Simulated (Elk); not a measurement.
**NaScSe2 (R-3m): refractive index against wavelength**

The refractive index of NaScSe2 (R-3m) along x below the direct gap (1.94 eV on the mesh) is read from one computed spectrum, n = √(Re ε). x, y and z are the Cartesian axes of the input cell.

Symmetry: R-3m, No. 166, trigonal system. Conventional cell: a = 3.919 Å, b = 3.919 Å, c = 20.708 Å, α = 90.00°, β = 90.00°, γ = 120.00°. Se on site c has 3 Sc at 2.72 Å and 3 Na at 2.98 Å as nearest neighbours. Sc on site b is surrounded by 6 Se at 2.72 Å. Na on site a is surrounded by 6 Se at 2.98 Å.

Method: Elk 11.2.3 (patched build), PBE, independent particles, k-mesh 9×9×9, Lorentzian half width 0.15 eV.

Launch of the response step: `OMP_NUM_THREADS=4 elk`. The run took 71 s, its band step included, on 4 threads of Arm Neoverse V1, on a shared host.

| wavelength (nm) | photon energy E (eV) | n |
| --- | --- | --- |
| 3000 | 0.413 | 2.9576 |
| 2000 | 0.620 | 2.9825 |
| 1550 | 0.800 | ? |
| 1310 | 0.946 | 3.0481 |
| 1064 | 1.165 | 3.1163 |

In the single-oscillator model n² − 1 = E₀E_d/(E₀² − E²), so 1/(n² − 1) = E₀/E_d − E²/(E₀E_d) is linear in E².

Working, on the rows shown:

| x = E² (eV²) | y = 1/(n² − 1) |
| --- | --- |
| 0.170801 | 0.129076 |
| 0.384302 | 0.126658 |
| 0.895757 | 0.120614 |
| 1.35784 | 0.114793 |

Means: x̄ = 0.70218, ȳ = 0.12279. Σ(x − x̄)(y − ȳ) = -0.01023, Σ(x − x̄)² = 0.8508. Slope = -0.01023 / 0.8508 = -0.01203; intercept = ȳ − slope · x̄ = 0.13123. Turned back into n, the line misses the rows shown by at most 0.0018.

Question: Predict the last column of the withheld row from the fit.

Answer: At x = 0.63984 the line gives y = 0.12353, that is 3.0158. The run gave 3.0142, so the interpolation is off by 0.0016, 1.0 % of the range in the table.

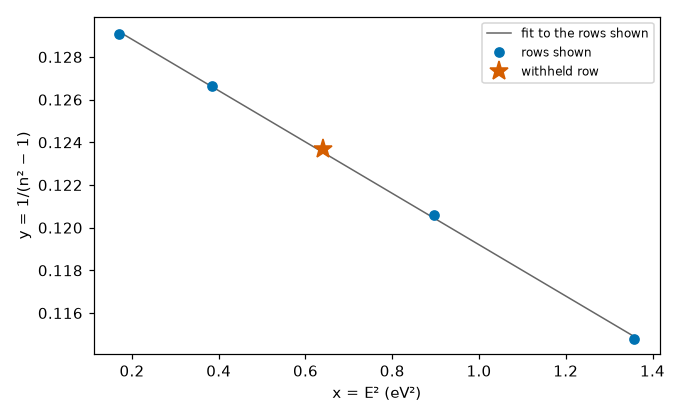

Refitted with all rows, the slope is -0.01204 and the intercept 0.13127. These give E₀ = √(intercept/−slope) = 3.30 eV and E_d = E₀/intercept = 25.2 eV; E₀ is 1.7 times the direct gap. The electronic limit at long wavelengths, without lattice vibrations, is n = √(1 + 1/intercept) = 2.936. Excitons are left out and so are local fields; PBE gaps are as a rule too small. The values come from a sum over the points of one k-mesh and carry its error, which grows as the direct gap shrinks. Spin-orbit coupling is left out.
